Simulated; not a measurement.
# Charge state +1 of Cd_Al in AlN (P6_3mc), part 2 of 3

One charge state (+1) of a substitutional impurity in AlN (P6_3mc), run in a cell of 72 host atoms with 1 Al taken out and 1 Cd put in.

Plane-wave PAW DFT, r2SCAN; relaxation and single points of a defect supercell at fixed charge in a uniform background.

So far. Step 2 (Relaxing the atoms, r2SCAN): After 100 cycles the residual stands at 0.029, against 0.015 at cycle 51 and a least value of 0.0041. The cap of 100 cycles in the input ended the loop.

## 3. Relaxation

Level of this step: plane-wave PAW DFT, r2SCAN; relaxation of all atoms of a defect supercell at fixed charge in a uniform background; PAW set soft_1.

Each atom starts 0.05 Å or so off its site in a random direction: a symmetric start keeps its symmetry, and would miss off-centre moves and Jahn–Teller distortions. Forces are taken at one point at (¼, ¼, ¼). The cell holds 1 electron fewer than the neutral one, with a uniform background that keeps it neutral on the whole.

Run again with a Fermi–Dirac width of 0.01 eV in place of fixed occupations.

qp1.relax_smeared/input.yaml

```yaml
crystal:
  lattice:
    - [3.10652185, 3.0e-08, 0.0]
    - [-1.55326095, 2.69032682, 0.0]
    - [0.0, 0.0, 4.97823886]
  atoms:
    - { symbol: Al, position: [0.66666667, 0.33333333, 0.49920333] }
    - { symbol: Al, position: [0.33333333, 0.66666667, 0.99920333] }
    - { symbol: "N", position: [0.66666667, 0.33333333, 0.88079667] }
    - { symbol: "N", position: [0.33333333, 0.66666667, 0.38079667] }
  supercell: [3, 3, 2]
  defects: [{ substitution: { at: 33, symbol: Cd } }]
total_charge: 1
basis:
  ecutwfc: 500
  xc_grid: 2
hamiltonian:
  xc: r2scan
  pseudopotentials: { kind: paw, paw: { folder: soft_1 } }
kpoints:
  mp_grid: { grid: [1, 1, 1], shift: [0.25, 0.25, 0.25] }
scf:
  occupations: { method: fermi_dirac, width: 0.01 }
  max_iter: 100
output:
  forces: true
  charged_corrections: { epsilon: [4.49, 4.49, 4.72], static_epsilon: [8.15, 8.15, 9.65] }
relax:
  f_tol: 0.02
  max_steps: 80
  random_displacement: { amplitude: 0.05, seed: 2454 }
checkpoint:
  write: "../qp1.relax_smeared.run"
  compress: false
  write_wavefunctions: true
  write_every: 100000
```

Launch:

```
$ dft run input.yaml --threads 4 --pin off --max-ram 7536MiB --backend cpu --events-out ev --progress --plain --runs-dir out
```

Numbers of over 12 decimals in the logs are rounded to 6 here.

Log:

```text
[...]
Crystal: 72 atoms, lattice volume = 748.907 Å³
Basis set: ecut = 500 eV, 18913 PW (Γ), exchange–correlation on 144×144×150 points (8 copies of the dense FFT grid, shifted against one another)
Bands: 224, of which v1, the nominal top of the filled ones, is band 152 counted from 1 (151 counted from 0)
Symmetry: 1 space group operations
k-points: 1
[...]
SCF iter   1: F=—  HF=-41190.301154 eV  |F-HF|=—  |Δ(HF+E_count)|=         —  Δρ=1.38e-1  dr2=1.85e2  dr2_τ=1.92e1  ethr=3.10e-3  ⟨swp⟩=6.0  Hψ=879  notcnv=0  defer=60
[...]
SCF iter  14: F=-41150.086743 eV  HF=-41150.086747 eV  |F-HF|=4.41e-6  |Δ(HF+E_count)|=   1.54e-6  Δρ=3.64e-5  dr2=8.05e-6  dr2_τ=5.22e-7  ethr=3.29e-9  ⟨swp⟩=3.0  Hψ=650  notcnv=0
SCF 1 converged in 14 iterations: F = -41150.086743 eV  dr2 = 8.05e-6
[...]
relax step   1: F+E_penalty+E_count = -41150.08674289 eV  Δ(F+E_penalty+E_count) = +0.000e0 eV  max|allowed force component| = 6.719e0 eV/Å  Δτ_max = 0.0000 Å  (14 SCF iters, dr2 threshold 1.00e-5 eV, accepted)
[... the SCF cycles and remarks between the steps are left out from here to the last step ...]
relax step   2: F+E_penalty+E_count = -41153.80223721 eV  Δ(F+E_penalty+E_count) = -3.715e0 eV  max|allowed force component| = 2.403e0 eV/Å  Δτ_max = 0.1662 Å  (10 SCF iters, dr2 threshold 1.00e-4 eV, accepted)
relax step   3: F+E_penalty+E_count = -41154.68765030 eV  Δ(F+E_penalty+E_count) = -8.854e-1 eV  max|allowed force component| = 1.193e0 eV/Å  Δτ_max = 0.2000 Å  (12 SCF iters, dr2 threshold 1.00e-4 eV, accepted)
relax step   4: F+E_penalty+E_count = -41154.86490661 eV  Δ(F+E_penalty+E_count) = -1.773e-1 eV  max|allowed force component| = 2.194e-1 eV/Å  Δτ_max = 0.1591 Å  (12 SCF iters, dr2 threshold 1.00e-4 eV, accepted)
relax step   5: F+E_penalty+E_count = -41154.81777675 eV  Δ(F+E_penalty+E_count) = +4.713e-2 eV  max|allowed force component| = 6.862e-1 eV/Å  Δτ_max = 0.0801 Å  (13 SCF iters, dr2 threshold 3.01e-6 eV, rejected (line search))
relax step   6: F+E_penalty+E_count = -41154.87856620 eV  Δ(F+E_penalty+E_count) = -1.366e-2 eV  max|allowed force component| = 4.131e-2 eV/Å  Δτ_max = 0.0189 Å  (14 SCF iters, accepted)
relax step   7: F+E_penalty+E_count = -41154.87923545 eV  Δ(F+E_penalty+E_count) = -6.693e-4 eV  max|allowed force component| = 2.117e-2 eV/Å  Δτ_max = 0.0029 Å  (11 SCF iters, accepted)
relax step   8: F+E_penalty+E_count = -41154.87915793 eV  Δ(F+E_penalty+E_count) = +7.752e-5 eV  max|allowed force component| = 4.156e-2 eV/Å  Δτ_max = 0.0123 Å  (11 SCF iters, rejected (line search))
SCF iter   1: F=—  HF=-41154.880310 eV  |F-HF|=—  |Δ(HF+E_count)|=         —  Δρ=1.29e-3  dr2=1.57e-2  dr2_τ=7.00e-3  ethr=1.57e-4  ⟨swp⟩=4.0  Hψ=471  notcnv=0  defer=5
[...]
SCF iter  13: F=-41154.879671 eV  HF=-41154.879671 eV  |F-HF|=2.51e-8  |Δ(HF+E_count)|=   1.22e-8  Δρ=1.23e-6  dr2=3.02e-8  dr2_τ=7.95e-10  ethr=3.29e-11  ⟨swp⟩=2.0  Hψ=541  notcnv=0
SCF 9 converged in 13 iterations: F = -41154.879671 eV  dr2 = 3.02e-8
relax step   9: F+E_penalty+E_count = -41154.87967106 eV  Δ(F+E_penalty+E_count) = -4.356e-4 eV  max|allowed force component| = 3.602e-3 eV/Å  Δτ_max = 0.0061 Å  (13 SCF iters, accepted)
NSCF: frozen V_eff on 1 k-points
the band table was solved once a step of the walk had ended and its energy, with any forces and stress, was formed, with the checks that follow a solve (1043 applications of the Hamiltonian). They found nothing against the state; [...]
iter 1 solved again at ethr=8.69e-12 eV; its pass at ethr=3.10e-3 eV (dr2=2.64e-8 eV) is discarded
[...]
SCF iter   3: F=-41154.879671 eV  HF=-41154.879671 eV  |F-HF|=4.27e-8  |Δ(HF+E_count)|=   7.09e-9  Δρ=1.64e-6  dr2=4.87e-8  dr2_τ=1.52e-9  ethr=8.69e-12  ⟨swp⟩=2.0  Hψ=418  notcnv=0
SCF 10 converged in 3 iterations: F = -41154.879671 eV  dr2 = 4.87e-8
[...]
SCF converged after 3 iterations
Free energy (F): -41154.879671 eV
[...]
Internal energy: -41154.854794 eV  (E = F + TS)
E sigma→0 (E₀):  -41154.867232 eV
Entropy (-TS):   -0.024877 eV (-0.346 meV/atom)
Fermi energy:    7.186176 eV
[...]
--- Forces (eV/Å), atoms counted from 1 ---
  atom   1  Al    -0.00024666     0.00100689     0.00009988
  atom   2  Al    -0.00076017     0.00137585    -0.00215594
  [... 6 atoms left out ...]
  atom   9  Al    -0.00169564     0.00158032    -0.00044136
  [... 1 atom left out ...]
  atom  11  N      0.00165503     0.00142112    -0.00295326
  [... 1 atom left out ...]
  atom  13  Al     0.00156071    -0.00041521     0.00049044
  [... 20 atoms left out ...]
  atom  34  Cd    -0.00095350     0.00025234    -0.00094811
  atom  35  N      0.00247896    -0.00205140     0.00003485
  [... 1 atom left out ...]
  atom  37  Al    -0.00064889     0.00120026     0.00225237
  [... 2 atoms left out ...]
  atom  40  N      0.00354180     0.00070251    -0.00165666
  atom  41  Al    -0.00195027    -0.00102541     0.00008756
  [... 1 atom left out ...]
  atom  43  N     -0.00084360    -0.00242458     0.00049983
  [... 1 atom left out ...]
  atom  45  Al     0.00212901    -0.00023759    -0.00027037
  [... 27 atoms left out ...]
  max |Σ_I F_I| component: 3.58e-2 eV/Å
--- Charged-cell corrections in eV (Makov–Payne, q = +1.000 e, ε = [8.150, 8.150, 9.650]) ---
  F (periodic)     = -41154.879671  (uncorrected; the corrections below are reported, never added to it)
  E_corr1          = +0.262777  (monopole, q²α_M/2ε̄L, of the cell on which ε is isotropic)
  F Makov-Payne    = -41154.616894  (F + E_corr1; no measured alignment; for a localised charge, not one spread in a band: unchecked)
  no potential alignment in this run, which stands beside a crystal: run the host's input off dft write-host-input, and read the two finished runs by dft place-levels (neither reads a slab, a wire or a sheet, whose cell leaves a vacuum)
--- Band table (eV) ---
[...]
--- Relaxed structure (9 steps of the walk, 7 accepted, 0 SCFs on fresh bases) ---
  F+E_penalty+E_count = -41154.87967106 eV   max|allowed force component| = 3.602e-3 eV/Å
  atoms:
    - { symbol: Al, position: [0.222349, 0.110101, 0.248677] }
    - { symbol: Al, position: [0.106949, 0.216406, 0.500515] }
    [... 6 atoms left out ...]
    - { symbol: Al, position: [0.218238, 0.440663, 0.245186] }
    [... 1 atom left out ...]
    - { symbol: N, position: [0.191969, 0.426927, 0.433246] }
    [... 1 atom left out ...]
    - { symbol: Al, position: [0.215860, 0.441217, 0.753655] }
    [... 20 atoms left out ...]
    - { symbol: Cd, position: [0.443331, 0.557263, 0.496574] }
    - { symbol: N, position: [0.569331, 0.430518, 0.431434] }
    [... 1 atom left out ...]
    - { symbol: Al, position: [0.557920, 0.442026, 0.752879] }
    [... 2 atoms left out ...]
    - { symbol: N, position: [0.443720, 0.557041, 0.715546] }
    - { symbol: Al, position: [0.559394, 0.781848, 0.244978] }
    [... 1 atom left out ...]
    - { symbol: N, position: [0.573487, 0.808953, 0.433417] }
    [... 1 atom left out ...]
    - { symbol: Al, position: [0.559105, 0.784489, 0.753920] }
    [... 27 atoms left out ...]
```

Wall time 3.1 min (4 threads of Arm Neoverse V1, shared host); peak memory 1.7 GiB; 12 min of CPU time.

The steps of the relaxation:

| step | energy less that of the first step (eV) | largest force component (eV/Å) |
| --- | --- | --- |
| 1 | 0.0000 | 6.7193 |
| 2 | -3.7155 | 2.4032 |
| 3 | -4.6009 | 1.1932 |
| 4 | -4.7782 | 0.2194 |
| 5 | -4.7310 | 0.6862 |
| 6 | -4.7918 | 0.0413 |
| 7 | -4.7925 | 0.0212 |
| 8 | -4.7924 | 0.0416 |
| 9 | -4.7929 | 0.0036 |

Relaxation steps 5, 8 were tried and not accepted.

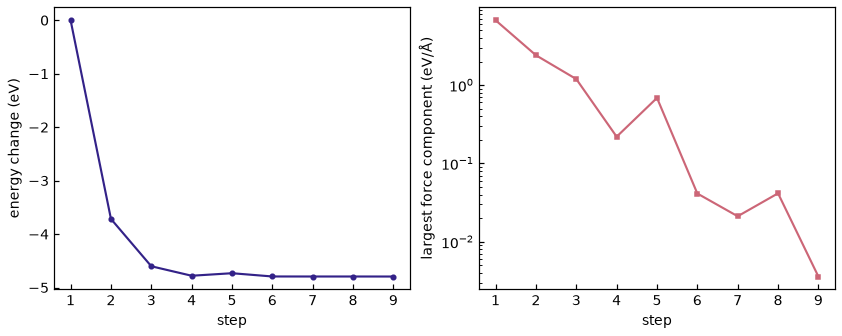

Energy and largest force along the relaxation.

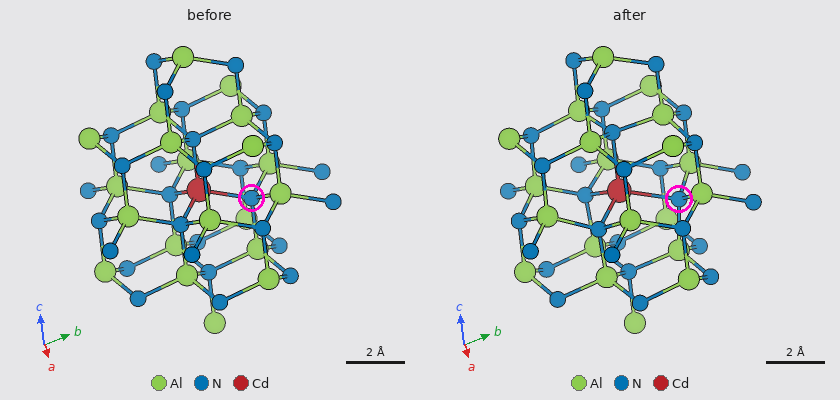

Before and after: the atoms that start within 5 Å of the centre. N43, which moves most, is ringed if it is among them.

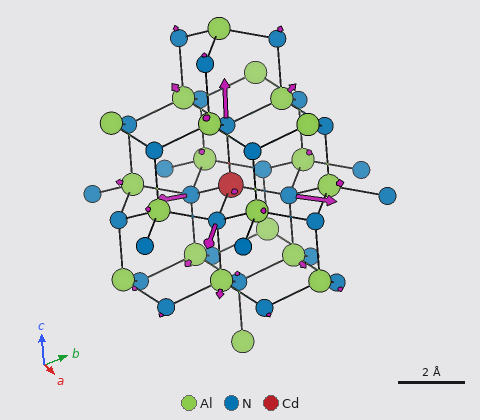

Displacements in the relaxation from the typed sites near the centre, exaggerated, the mean shift taken out; the longest in the cell stands for 0.26 Å.

The atoms that moved most (Å, from the sites as typed, ahead of the random displacement, the mean shift of all atoms taken out):

| atom | dx | dy | dz | length |
| --- | --- | --- | --- | --- |
| N43 | 0.019 | 0.252 | -0.067 | 0.262 |
| N11 | -0.203 | -0.141 | -0.069 | 0.257 |
| N40 | -0.017 | 0.013 | 0.253 | 0.253 |
| N35 | 0.190 | -0.112 | -0.087 | 0.237 |
| Al45 | -0.001 | 0.055 | 0.045 | 0.071 |
| Al13 | -0.047 | -0.025 | 0.043 | 0.068 |
| Al33 | 0.031 | -0.020 | -0.052 | 0.064 |
| Al41 | 0.014 | 0.034 | -0.044 | 0.057 |

The largest force component ends at 0.0036 eV/Å, within the tolerance of 0.02 eV/Å. The energy fell by 4.79 eV, counted from the randomly displaced start.

Neighbours of Cd34 at the end:

| atom | distance (Å) |
| --- | --- |
| N11 | 2.125 |
| N43 | 2.127 |
| N35 | 2.141 |
| N40 | 2.180 |
| N36 | 3.022 |
| Al41 | 3.092 |
| Al9 | 3.093 |
| Al42 | 3.118 |
| Al10 | 3.119 |
| Al33 | 3.124 |
| Al13 | 3.150 |
| Al45 | 3.151 |
| Al37 | 3.155 |
| Al66 | 3.155 |
| Al2 | 3.156 |
| Al58 | 3.156 |

## 4. Single point on the relaxed structure

Defect states can disperse in a cell of this size, so the energy is taken again at a 2×2×2 shifted mesh, on the relaxed structure. This run also reports how far each state near the gap is spread.

The sampling is now a 2×2×2 shifted mesh.

qp1.point/input.yaml

```yaml
crystal:
  checkpoint: "../qp1.relax_smeared.run"
  host: checkpoint
total_charge: 1
basis:
  ecutwfc: 500
  xc_grid: 2
hamiltonian:
  xc: r2scan
  pseudopotentials: { kind: paw, paw: { folder: soft_1 } }
kpoints:
  mp_grid: { grid: [2, 2, 2], shift: [0.5, 0.5, 0.5] }
scf:
  occupations: { method: fermi_dirac, width: 0.01 }
  max_iter: 100
output:
  forces: true
  eigenvalues: true
  charged_corrections:
    epsilon: [4.49, 4.49, 4.72]
    static_epsilon: [8.15, 8.15, 9.65]
    defect_position: [0.444444, 0.555556, 0.499602]
  eigenstates: { localisation: true }
  populations: true
  band_densities: [{ bands: [v1, v1] }, { bands: [c1, c1] }]
  write_density: true
  write_potential: true
  volumetric_format: npy
  elf: true
checkpoint:
  read: "../qp1.relax_smeared.run"
  write: "../qp1.point.run"
  compress: false
  write_wavefunctions: false
  write_every: 100000
```

Log:

```text
[...]
crystal.checkpoint: the structure is that of <dir>, a `relax` run, at its step 9: its result, under r2scan at a charge of 1 e; 72 atoms read, 0 with a starting moment; crystal.structure_sha256 for this input is
[...]
Crystal: 72 atoms, lattice volume = 748.907 Å³
Basis set: ecut = 500 eV, 18913 PW (Γ), exchange–correlation on 144×144×150 points (8 copies of the dense FFT grid, shifted against one another)
Bands: 224, of which v1, the nominal top of the filled ones, is band 152 counted from 1 (151 counted from 0)
Symmetry: 1 space group operations
[...]
k-points: 4 of 8 (time reversal used)
[...]
Stability of the state it starts from, as read at its close in the unpolarized treatment: not read negative (Ritz values of 1 − χ₀K, real part plus size of imaginary part, from 1.1 to 1.2, by its mixing steps under no symmetry)
[...]
SCF iter  15: F=-41153.957453 eV  HF=-41153.957453 eV  |F-HF|=2.04e-8  |Δ(HF+E_count)|=  3.64e-10  Δρ=1.95e-6  dr2=3.03e-8  dr2_τ=5.31e-10  ethr=3.29e-11  ⟨swp⟩=13.5  Hψ=6020  notcnv=0
SCF 1 converged in 15 iterations: F = -41153.957453 eV  dr2 = 3.03e-8
[...]
SCF converged after 15 iterations
Free energy (F): -41153.957453 eV
[...]
Internal energy: -41153.935490 eV  (E = F + TS)
E sigma→0 (E₀):  -41153.946472 eV
Entropy (-TS):   -0.021963 eV (-0.305 meV/atom)
Fermi energy:    7.222055 eV
[...]
--- Forces (eV/Å), atoms counted from 1 ---
  atom   1  Al     0.08729834    -0.03212084    -0.01966891
  atom   2  Al     0.28958753    -0.07374543     0.19985410
  [... 6 atoms left out ...]
  atom   9  Al    -0.08810889     0.10075865    -0.06872322
  [... 1 atom left out ...]
  atom  11  N     -0.19949534     0.31968404    -0.19810071
  [... 1 atom left out ...]
  atom  13  Al     0.07636485     0.02978142     0.00849302
  [... 20 atoms left out ...]
  atom  34  Cd     0.19856060    -0.10498817     0.04633211
  atom  35  N      0.06962901    -0.06474557     0.20470093
  atom  36  N     -0.02478826     0.01843135     0.05654680
  atom  37  Al    -0.09307714     0.07649700     0.03981456
  [... 2 atoms left out ...]
  atom  40  N      0.23106838    -0.15510590     0.03635888
  atom  41  Al    -0.13009842     0.03957882    -0.02846499
  [... 1 atom left out ...]
  atom  43  N     -0.36988210    -0.01598225    -0.20747538
  [... 29 atoms left out ...]
  max |Σ_I F_I| component: 3.58e-2 eV/Å
[...]
F Makov-Payne    = n/a  (the rows are of the electrons' constant alone; dft place-levels tells what screens the charge)
[...]
--- Band table (eV) ---
[...]
[... further k-points left out ...]
--- Löwdin populations: 72 sites ---
  site symbol       q [e]
     0     Al      1.8532
     1     Al      1.8802
  [... 6 atoms left out ...]
     8     Al      1.8807
  [... 1 atom left out ...]
    10      N      6.0445
  [... 1 atom left out ...]
    12     Al      1.8779
  [... 20 atoms left out ...]
    33     Cd     18.3958
    34      N      6.0528
    35      N      6.0446
    36     Al      1.8795
  [... 2 atoms left out ...]
    39      N      5.9886
    40     Al      1.8812
  [... 1 atom left out ...]
    42      N      6.0380
  [... 29 atoms left out ...]
  spilling = 0.008173 (of n_electrons = 304.000000)
--- Band densities, each state counted as filled ---
  window                                       electrons  max residual (eV)  cut levels
  bands: [v1, v1]                               2.000000             6.0e-9           0
  bands: [c1, c1]                               2.000000             7.0e-9           0
```

It took 1.8 min on 4 threads; peak memory 4.1 GiB.

Under r2SCAN at a 2×2×2 shifted mesh the largest force component on this structure is 0.37 eV/Å, so it isn't at rest in these settings.

(Continued in part 3 of 3.)

[Logs are printed without paths, hosts, clocks, repeated set-up lines and the standing remarks that a program may print on its own settings, such as how far it seeks lower states.]

[Hosts, paths, dates, database ids (printed as entryN), source tags and the programs' standing remarks are cut or masked in the printed files.]

[A defect's name tells the site on which it was built; relaxed atoms can leave that site.]

[For some hosts the program warned that the k-mesh of the response run may be too coarse for force constants and the static dielectric constant; such warnings are not shown here.]
